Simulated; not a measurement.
# Run report: LiVO2, single-point calculation

LiVO2 (R-3m, 4 atoms in the cell), computed with DFT, PBE, plane waves, PAW, Ueff = 3.25 eV on V d, spin-polarised (unnamed code).

The structure derives from an entry of the Crystallography Open Database.

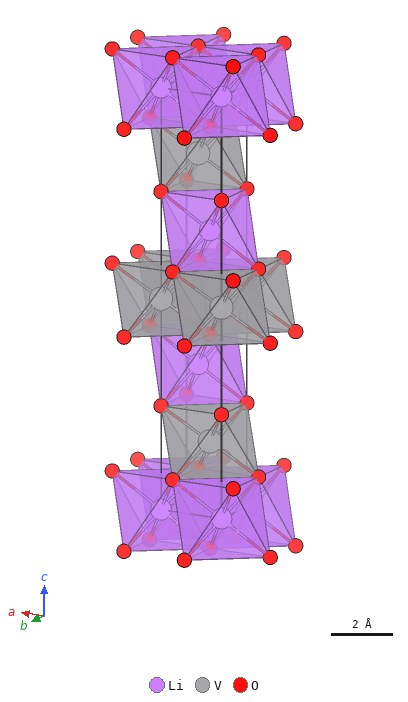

*The structure (polyhedral view of the cell 3 times as large as that of the calculation, set on its symmetry axes, seen at an oblique angle; polyhedra are completed across the faces of the cell). An atom can appear more than once, as a periodic image.*

## The input
```yaml
crystal:
  lattice:
    - [1.454558949615, 0.8397900011123, 4.684339434503]
    - [-1.454558949615, 0.8397900011123, 4.684339434503]
    - [4.218357581594e-34, -1.679580002225, 4.684339434503]
  atoms:
    - { symbol: Li, position: [5.871099625521e-20, 5.871099625521e-20, 5.871099625521e-20] }
    - { symbol: V, position: [0.5, 0.5, 0.5], spin: 2.0 }
    - { symbol: O, position: [0.2462385344932, 0.2462385344932, 0.2462385344932] }
    - { symbol: O, position: [0.7537614655068, 0.7537614655068, 0.7537614655068] }
basis:
  ecutwfc: "29.4 Ry"
  ecutrho_ratio: 4
kpoints:
  mp_grid: { grid: [10, 10, 10] }
hamiltonian:
  xc: pbe
  hubbard: { sites: [{ species: V, l: d, u_eff: 3.25 }] }
  pseudopotentials: { kind: paw, source: jth }
scf:
  occupations: { method: gaussian, width: 0.05 }
output:
  forces: true
  stress: true
magnetization:
  spin_polarized: true
```

Machine: 4 threads of Arm Neoverse V1, 24 GiB of memory available, shared host.

Command:
```bash
dft run input.yaml --threads 4 --pin off --max-ram 8192MiB --backend cpu --events-out ev --progress --plain --runs-dir out
```

## Log
```
Warning: basis.ecutwfc = 400.00737781602356 eV is below the records' recommended 1410 eV, and the density's cutoff is lower with it unless basis.ecutrho_ratio is high enough to keep the records' density cutoff: compare with a run at a higher cutoff
Warning: basis.ecutrho_ratio = 4 (ecutrho = 1600.0295112640943 eV) is below the records' recommended 5640 eV
Warning: [file] the checks of this Li dataset prove no rule for summing its radial tables, as where they were carried onto another mesh than they were made on, and Gregory's rule is taken, under which a leading mesh point left out moves its sums only by what lay on the interval it spanned. That does not make them correct, and they differ from Quantum ESPRESSO's on this file; a re-export a fraction of a mesh step off can move them. hamiltonian.pseudopotentials.radial_quadrature: simpson_from_first_knot sums it by `pw.x`'s rule; on a PAW file no value gives `pw.x`'s numbers. What more to know: hamiltonian.pseudopotentials.radial_quadrature, in the input reference
Warning: [file] the checks of this V dataset prove no rule for summing its radial tables, as where they were carried onto another mesh than they were made on, and Gregory's rule is taken, under which a leading mesh point left out moves its sums only by what lay on the interval it spanned. That does not make them correct, and they differ from Quantum ESPRESSO's on this file; a re-export a fraction of a mesh step off can move them. hamiltonian.pseudopotentials.radial_quadrature: simpson_from_first_knot sums it by `pw.x`'s rule; on a PAW file no value gives `pw.x`'s numbers. What more to know: hamiltonian.pseudopotentials.radial_quadrature, in the input reference
Warning: [file] the checks of this O dataset prove no rule for summing its radial tables, as where they were carried onto another mesh than they were made on, and Gregory's rule is taken, under which a leading mesh point left out moves its sums only by what lay on the interval it spanned. That does not make them correct, and they differ from Quantum ESPRESSO's on this file; a re-export a fraction of a mesh step off can move them. hamiltonian.pseudopotentials.radial_quadrature: simpson_from_first_knot sums it by `pw.x`'s rule; on a PAW file no value gives `pw.x`'s numbers. What more to know: hamiltonian.pseudopotentials.radial_quadrature, in the input reference
basis.fft_grid_basis auto: the FFT boxes are laid along the combinations [[1, 0, -1], [0, 1, -1], [0, 0, 1]] of the cell's own vectors, 2.909, 2.909 and 4.976 Å long. The dense box has 20×20×36 points. Along the cell's own vectors, as sized, it would have 36×36×36, 3.24 times as many. Of the 12 symmetry operations that the crystal satisfies within crystal.symmetry.tolerance (time reversal apart; of a slab, those that keep its plane) the dense box along the cell's own vectors carries 12, and the one as laid loses 8 of those. basis.fft_grid_basis: typed keeps the cell's own vectors: state it where this run's energies or levels are differenced outside the engine with another run's, or held beside a run that keeps those vectors.
Li: projections on atomic orbitals take those of the free atom 1s2 2s1 2p0, of charge +0.00 (hamiltonian.pseudopotentials.projection_atoms); the dataset's partial waves leave at most 8.9e-14 of an orbital's norm unspanned inside its sphere
V: projections on atomic orbitals take those of the free atom [Ne] 3s2 3p6 3d3 4s2, of charge +0.00 (hamiltonian.pseudopotentials.projection_atoms); the dataset's partial waves leave at most 3.1e-8 of an orbital's norm unspanned inside its sphere
O: projections on atomic orbitals take those of the free atom [He] 2s2 2p4, of charge +0.00 (hamiltonian.pseudopotentials.projection_atoms); the dataset's partial waves leave at most 4.4e-11 of an orbital's norm unspanned inside its sphere
Engine: dft, aarch64-unknown-linux-gnu
Pseudopotentials: kind: paw
Pseudopotential: Li, paw, valence charge 3, recommended cutoff 1170 eV (normal), Li.paw
Pseudopotential: V, paw, valence charge 13, recommended cutoff 1410 eV (normal), V.paw
Pseudopotential: O, paw, valence charge 6, recommended cutoff 1380 eV (normal), O.paw
Functional definition: PBE
  parameter kappa = 0.804
  parameter beta = 0.06672455060314922
  exchange = pbe_x(kappa = kappa, mu = beta*pi^2/3)
  correlation = pbe_c(beta = beta)
Crystal: 4 atoms, lattice volume = 34.332 Å³
Basis set: ecut = 400.00737781602356 eV, 639 PW (Γ), FFT grids on a1−a3, a2−a3, a3, exchange–correlation on 40×40×72 points (8 copies of the dense FFT grid, shifted against one another)
Bands: 19, of which v1, the nominal top of the filled ones, is band 14 counted from 1 (13 counted from 0)
Symmetry: 12 space group operations
Space group: R-3m (ITA 166), of the structure as read, at distance tolerance 3.3e-5 Å
Magnetic group: BNS 166.97 (UNI 1327), of the structure as read, at distance tolerance 3.3e-5 Å
k-points: 116 of 1000
Non-local potential: Li, projectors of the file, l = 0: 3, l = 1: 2
Non-local potential: V, projectors of the file, l = 0: 2, l = 1: 2, l = 2: 2
Non-local potential: O, projectors of the file, l = 0: 2, l = 1: 2
PAW form: soft (Blöchl's): semilocal exchange-correlation on the pseudo side does not see the compensation charge
PAW one-centre angular grid: Li, 110 points (default); XC on 64 Gauss nodes
PAW one-centre angular grid: V, 590 points (default); XC on 64 Gauss nodes
PAW one-centre angular grid: O, 110 points (default); XC on 64 Gauss nodes
Initial density: superposition of atomic densities (chi_scale 0.1, normalization cell, long waves kept (reshape's long-wave potential 0.06 eV rms))
Starting moments: Σ|m| = 2 μB on 1 of 4 sites
Initial wavefunctions: pseudopotential atomic-orbital guess
Functional: x = pbe(κ = 0.804, μ = 0.2195149727645171), c = pbe(β = 0.06672455060314922)
SCF iter   1: F=—  HF=-4252.356198 eV  |F-HF|=—  |Δ(HF+E_count)|=         —  Δρ=7.51e-2 (↑7.51e-2 ↓4.16e-2)  dr2=4.76e0  dr2_m=2.04e-1  M=2.000 μB ∫|m|=2.457 μB  β_m=1.00  ethr=3.10e-3  ⟨swp⟩=5.6  Hψ=21744  notcnv=0
preconditioner: auto → none  [metal: Δε(μ)=0.017 eV  Ē_g=10.578 eV  σ=0.050 eV  W_gap=0.18  n_scr=8 (ndim 8)  ℏωp=26.9 eV  f_vac=0.000  D(μ)=1.83/eV (n_scr^D=22)  sad-step TF]
SCF iter   2: F=—  HF=-4251.976120 eV  |F-HF|=—  |Δ(HF+E_count)|=   3.80e-1  Δρ=2.51e-2 (↑2.51e-2 ↓2.18e-2)  dr2=6.94e-1  dr2_m=2.03e-2  M=2.000 μB ∫|m|=2.342 μB  β_m=0.30  ethr=3.10e-3  ⟨swp⟩=2.7  Hψ=10350  notcnv=0  defer=116
SCF iter   3: F=—  HF=-4252.035743 eV  |F-HF|=—  |Δ(HF+E_count)|=   5.96e-2  Δρ=1.93e-2 (↑1.93e-2 ↓1.33e-2)  dr2=1.31e-1  dr2_m=3.01e-2  M=2.000 μB ∫|m|=2.272 μB  β_m=0.30  ethr=2.48e-3  ⟨swp⟩=2.6  Hψ=7656  notcnv=0  defer=116
SCF iter   4: F=—  HF=-4252.188256 eV  |F-HF|=—  |Δ(HF+E_count)|=   1.53e-1  Δρ=1.55e-2 (↑1.55e-2 ↓8.57e-3)  dr2=2.33e-2  dr2_m=3.06e-2  M=2.000 μB ∫|m|=2.226 μB  β_m=0.30  ethr=4.69e-4  ⟨swp⟩=2.0  Hψ=8599  notcnv=0  defer=116
SCF iter   5: F=—  HF=-4252.319058 eV  |F-HF|=—  |Δ(HF+E_count)|=   1.31e-1  Δρ=9.75e-3 (↑9.75e-3 ↓7.84e-3)  dr2=1.24e-3  dr2_m=2.34e-2  M=2.000 μB ∫|m|=2.197 μB  β_m=0.30  ethr=8.32e-5  ⟨swp⟩=2.0  Hψ=8829  notcnv=0  defer=116
SCF iter   6: F=—  HF=-4252.416451 eV  |F-HF|=—  |Δ(HF+E_count)|=   9.74e-2  Δρ=1.07e-2 (↑1.07e-2 ↓6.00e-3)  dr2=3.49e-3  dr2_m=2.13e-2  M=2.000 μB ∫|m|=2.164 μB  β_m=0.30  ethr=4.44e-6  ⟨swp⟩=2.0  Hψ=8806  notcnv=0  defer=116
SCF iter   7: F=—  HF=-4252.489347 eV  |F-HF|=—  |Δ(HF+E_count)|=   7.29e-2  Δρ=1.04e-2 (↑1.04e-2 ↓4.54e-3)  dr2=5.77e-3  dr2_m=1.67e-2  M=2.000 μB ∫|m|=2.137 μB  β_m=0.30  ethr=4.44e-6  ⟨swp⟩=2.2  Hψ=7448  notcnv=0  defer=116
SCF iter   8: F=—  HF=-4252.542378 eV  |F-HF|=—  |Δ(HF+E_count)|=   5.30e-2  Δρ=1.16e-2 (↑1.16e-2 ↓2.19e-3)  dr2=1.82e-2  dr2_m=1.31e-2  M=2.000 μB ∫|m|=2.115 μB  β_m=0.30  ethr=4.44e-6  ⟨swp⟩=2.1  Hψ=7988  notcnv=0  defer=116
SCF iter   9: F=—  HF=-4252.569669 eV  |F-HF|=—  |Δ(HF+E_count)|=   2.73e-2  Δρ=5.89e-3 (↑5.89e-3 ↓4.11e-3)  dr2=6.17e-4  dr2_m=7.81e-3  M=2.000 μB ∫|m|=2.101 μB  β_m=0.30  ethr=4.44e-6  ⟨swp⟩=2.0  Hψ=8788  notcnv=0  defer=116
SCF iter  10: F=—  HF=-4252.589535 eV  |F-HF|=—  |Δ(HF+E_count)|=   1.99e-2  Δρ=4.46e-3 (↑4.46e-3 ↓3.75e-3)  dr2=1.45e-4  dr2_m=5.29e-3  M=2.000 μB ∫|m|=2.090 μB  β_m=0.30  ethr=2.20e-6  ⟨swp⟩=2.2  Hψ=7297  notcnv=0  defer=116
Mixer restart at iter 10: flushing history
spin-set hold released at iteration 10 (site moments contracting): the magnetisation degrees of freedom join the quasi-Newton model from the next iteration; the mixer history was flushed
SCF iter  11: F=—  HF=-4252.602010 eV  |F-HF|=—  |Δ(HF+E_count)|=   1.25e-2  Δρ=3.78e-3 (↑3.78e-3 ↓3.04e-3)  dr2=1.10e-4  dr2_m=3.62e-3  M=2.000 μB ∫|m|=2.081 μB  β_m=0.58  ethr=5.18e-7  ⟨swp⟩=2.0  Hψ=7482  notcnv=0  defer=116
SCF iter  12: F=—  HF=-4252.621627 eV  |F-HF|=—  |Δ(HF+E_count)|=   1.96e-2  Δρ=1.41e-3 (↑1.41e-3 ↓4.47e-4)  dr2=3.85e-4  dr2_m=2.56e-4  M=2.000 μB ∫|m|=2.055 μB  β_m=0.71  ethr=3.94e-7  ⟨swp⟩=2.8  Hψ=9286  notcnv=0  defer=116
SCF iter  13: F=—  HF=-4252.622163 eV  |F-HF|=—  |Δ(HF+E_count)|=   5.36e-4  Δρ=1.25e-3 (↑8.06e-4 ↓1.25e-3)  dr2=1.52e-3  dr2_m=3.84e-5  M=2.000 μB ∫|m|=2.051 μB  β_m=0.56  ethr=3.94e-7  ⟨swp⟩=2.4  Hψ=9088  notcnv=0  defer=116
SCF iter  14: F=—  HF=-4252.621904 eV  |F-HF|=—  |Δ(HF+E_count)|=   2.59e-4  Δρ=3.98e-4 (↑1.86e-4 ↓3.98e-4)  dr2=6.37e-5  dr2_m=1.83e-5  M=2.000 μB ∫|m|=2.051 μB  β_m=0.77  ethr=3.94e-7  ⟨swp⟩=2.0  Hψ=7483  notcnv=0  defer=116
SCF iter  15: F=—  HF=-4252.621919 eV  |F-HF|=—  |Δ(HF+E_count)|=   1.43e-5  Δρ=1.56e-4 (↑7.11e-5 ↓1.56e-4)  dr2=9.38e-6  dr2_m=1.66e-6  M=2.000 μB ∫|m|=2.049 μB  β_m=0.64  ethr=2.27e-7  ⟨swp⟩=2.1  Hψ=6109  notcnv=0  defer=116
SCF iter  16: F=—  HF=-4252.621918 eV  |F-HF|=—  |Δ(HF+E_count)|=   3.33e-7  Δρ=2.53e-5 (↑2.53e-5 ↓2.02e-5)  dr2=1.33e-7  dr2_m=1.22e-7  M=2.000 μB ∫|m|=2.049 μB  β_m=0.82  ethr=3.35e-8  ⟨swp⟩=2.0  Hψ=6063  notcnv=0  defer=116
SCF iter  17: F=-4252.621919 eV  HF=-4252.621919 eV  |F-HF|=5.78e-9  |Δ(HF+E_count)|=   3.47e-7  Δρ=6.59e-6 (↑6.59e-6 ↓4.50e-6)  dr2=1.61e-8  dr2_m=4.74e-9  M=2.000 μB ∫|m|=2.049 μB  ethr=3.57e-10  ⟨swp⟩=4.0  Hψ=14135  notcnv=0
SCF 1 converged in 17 iterations: F = -4252.621919 eV  dr2 = 1.61e-8
  greatest PAW one-centre occupation: 0.997 electrons in one spin orbital (limit 2), on the V atom at site 1 (counted from 0), in its partial waves of l = 0
Symmetry: 4 space group operations
k-points: 282 of 1000
Initial density: read from a saved state, or passed on in memory by an earlier SCF of this step, an earlier step, the calling program or the single point that the run made first
Starting moments: Σ|m| = 2 μB on 1 of 4 sites; this step starts from the density that it was given
Initial wavefunctions: those read from a saved state, or passed on in memory by an earlier step or the calling program
iter 1 solved again at ethr=5.76e-11 eV; its pass at ethr=3.57e-6 eV (dr2=1.61e-8 eV) is discarded
SCF iter   1: F=—  HF=-4252.621919 eV  |F-HF|=—  |Δ(HF+E_count)|=         —  Δρ=6.60e-6 (↑6.60e-6 ↓4.50e-6)  dr2=1.61e-8  dr2_m=4.74e-9  M=2.000 μB ∫|m|=2.049 μB  ethr=5.76e-11  ⟨swp⟩=1.0  Hψ=61273  notcnv=0
preconditioner: auto → none  [insulator: Δε(μ)=1.892 eV  Ē_g=11.810 eV  σ=0.050 eV  W_gap=1.00  n_scr=8 (ndim 8)  ℏωp=26.9 eV  f_vac=0.000  D(μ)=0.00/eV (n_scr^D=0)  ε∞_Penn≈6.2]
SCF iter   2: F=—  HF=-4252.621919 eV  |F-HF|=—  |Δ(HF+E_count)|=   5.52e-7  Δρ=1.04e-4 (↑1.04e-4 ↓5.76e-5)  dr2=6.74e-6  dr2_m=2.76e-7  M=2.000 μB ∫|m|=2.049 μB  ethr=3.57e-6  ⟨swp⟩=1.0  Hψ=43540  notcnv=0
SCF iter   3: F=—  HF=-4252.621919 eV  |F-HF|=—  |Δ(HF+E_count)|=   6.10e-7  Δρ=1.13e-5 (↑1.13e-5 ↓6.18e-6)  dr2=1.04e-7  dr2_m=3.87e-9  M=2.000 μB ∫|m|=2.049 μB  ethr=3.34e-8  ⟨swp⟩=1.0  Hψ=23688  notcnv=0
SCF iter   4: F=-4252.621919 eV  HF=-4252.621919 eV  |F-HF|=1.83e-10  |Δ(HF+E_count)|=   6.59e-8  Δρ=7.30e-7 (↑7.30e-7 ↓3.27e-7)  dr2=2.63e-10  dr2_m=2.23e-11  M=2.000 μB ∫|m|=2.049 μB  ethr=3.57e-10  ⟨swp⟩=1.0  Hψ=23688  notcnv=0
an SCF along what the orbitals of the run's state read of its open shells (or to have them read: on a GPU, or by another smearing), with 8 of the crystal's symmetry operations given up (282 k-points in place of 116), reached no lower state that the run goes on to. This is no proof of a minimum
SCF converged after 17 iterations
Magnetization: 2.0000 μB (15.0000 up, 13.0000 down)
Absolute magnetization: 2.0505 μB (∫|ρ↑−ρ↓|, with the PAW one-centre terms)
Spin contamination: 0.0102 ħ² per cell (⟨S²⟩ above its minimum at these occupations)
Per-site moments (μB) at R_I (Å): [(-0.002144163100443288, 0.8572688756120033), (1.5466344815715811, 0.8323321868661747), (0.013175951883773556, 0.8323321868661752), (0.013175951883773634, 0.8323321868661747)]
Free energy (F): -4252.621919 eV
Harris-Foulkes:  -4252.621919 eV  (|F-HF|=5.78e-9)
Internal energy: -4252.621919 eV  (E = F + TS)
E sigma→0 (E₀):  -4252.621919 eV
Fermi energy:    11.901901 eV
--- Per-component energies (eV) ---
  E_band       = -259.697945
  E_kinetic    = 729.530238
  E_local      = -2163.887627  (includes V_loc(G=0)·N_el)
  E_nonlocal   = 229.087355
  E_hartree    = 758.336478
  E_xc         = -285.127067
  E_vxc        = -365.735456  (∫ρ·V_xc dr)
  E_hubbard    = 1.843266  (on-site DFT+U / exact-exchange correction)
  E_vhub       = -1.748413  (the Hubbard potential's part of the band-sum identity)
  E_paw        = -1414.368906  (= ΣΔE_a)
  E_vpaw       = -203.622249  (= ΣTr[D̂ρ^β])
  E_aug_tail   = 0.001836  (compensation charges beyond the density's cutoff)
  E_ewald      = -2108.037491
  E_smearing   = -0.000000  (= −TS)
  E_closure    = 0.000000  (closes the sum)
  Σ components = -4252.621919   (vs F -4252.621919, Δ=0.00e0)
--- Forces (eV/Å), atoms counted from 1 ---
  atom   1  Li    -0.00000000     0.00000000    -0.00000000
  atom   2  V      0.00000000     0.00000000    -0.00000000
  atom   3  O      0.00000000    -0.00000000     0.05468471
  atom   4  O     -0.00000000     0.00000000    -0.05468471
  max |Σ_I F_I| component: 4.63e-18 eV/Å
--- Stress (GPa, compression-positive) ---
       13.675185       0.000000       0.000000
        0.000000      13.675185       0.000000
        0.000000       0.000000      13.581759
  P = ⅓ Tr σ = 13.6440 GPa (136.440 kbar)
Occupation matrices written to [file]
```

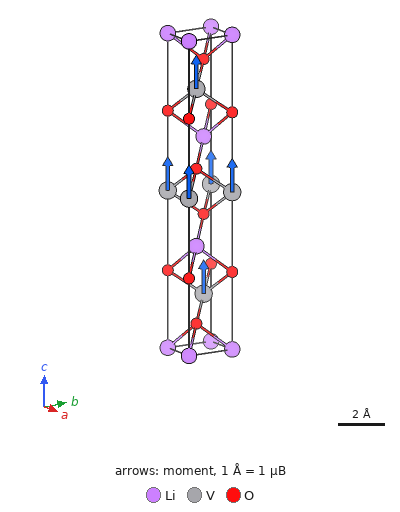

*Magnetic moments of the sites as blue arrows (ball-and-stick view of the cell 3 times as large as that of the calculation, set on its symmetry axes, seen slightly off an axis); small moments hardly show. The run is collinear, so the axis drawn is arbitrary.*

Site moments: V2 (1.55 μB). They are counted near the atoms and needn't add up to the moment of the cell. Atoms are counted from 1 in the order of the input.

## Key numbers

- outcome: converged
- space group (tolerance 0.01 Å): R-3m (166)
- electrons treated: 28
- free energy: −4252.6219 eV
- Fermi energy: 11.902 eV
- net moment of the cell: 2.00 μB
- integrated absolute moment: 2.05 μB
- pressure: 13.64 GPa
- largest force (length of the vector): 0.055 eV/Å
- wall time: 20 s (CPU time 77 s)
- peak memory: 1.1 GiB

Settings chosen away from the usual ones: basis.ecutwfc = "29.4 Ry", hamiltonian.pseudopotentials = {"kind": "paw", "source": "jth"}. Notes on the run: the cutoff is below the recommended one.
